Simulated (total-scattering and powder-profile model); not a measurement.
# MnS on a powder diffractometer, simulated

MnS, cubic, space group Fm3̄m (No. 225), with a = 5.209 Å. The scan is simulated, not measured: kinematic lines for Co Kα₁ and Kα₂ radiation, an instrument's peak width, crystallites of 40 nm, a background and counting noise; each point is the mean of eight steps.

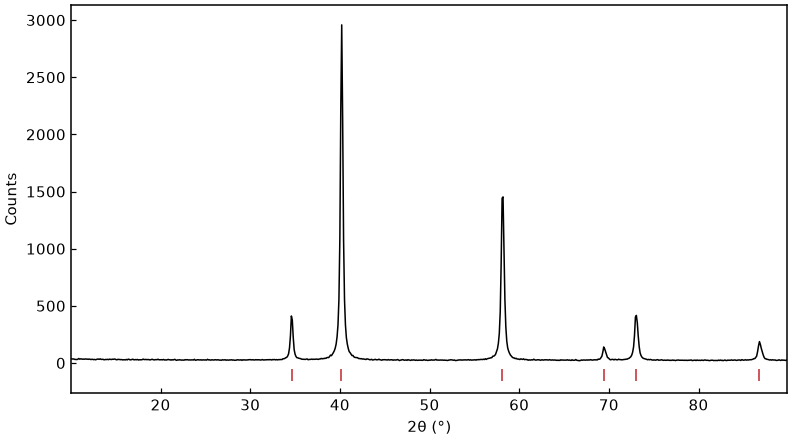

The ticks mark the lines that reach 0.4 % of the strongest; all six that reach 3 % of the strongest form maxima of their own. The highest peak, at 40.20°, is (200) with d = 2.604 Å. Kα₂ sets a second peak of half the height beside each line, 0.23° higher for (400) at 86.8°, where a line is 0.36° wide, so that the two merge.
